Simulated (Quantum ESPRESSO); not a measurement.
# How the atoms sit in LaSb

LaSb, cubic, space group Fm3̄m (No. 225); a = 6.364 Å. The picture shows the structure after relaxing cell and atoms with PBEsol with D3(BJ) dispersion in Quantum ESPRESSO.

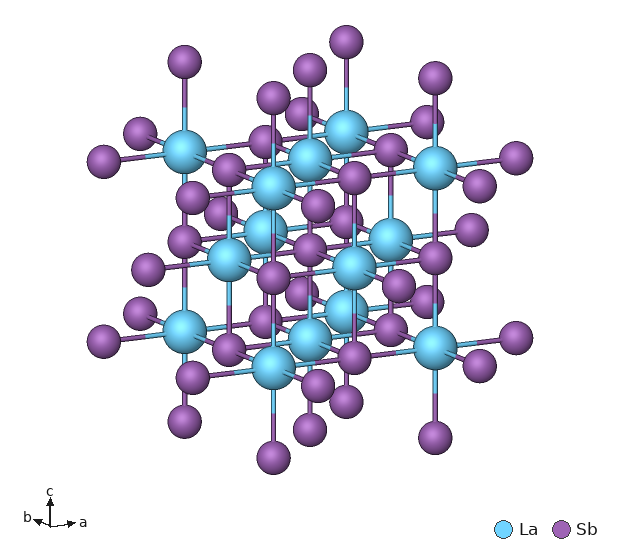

Atoms beyond the cell are drawn where they complete the neighbours of those inside.

**By how many Sb atoms is La surrounded, and in which shape?** Six Sb, at the corners of a regular octahedron, 3.18 Å away.

**And seen from Sb: to which atoms is it bound?** To six La.

**Which formula do these two numbers give?** Each La has 6 bonds to Sb and each Sb has 6 to La, so there is 6/6 = 1 Sb for each La: LaSb.

The relaxed cell's volume is 5.7 % smaller than the measured one.

Measured cost: 49 s on 4 MPI ranks of Arm Neoverse V2, shared host (Quantum ESPRESSO's pw.x, cell relaxation, PBEsol-D3(BJ), LaSb, 2 atoms, k-mesh 9×9×9, cutoff 544.2 eV).

[This study's Quantum ESPRESSO runs used version 7.5.]
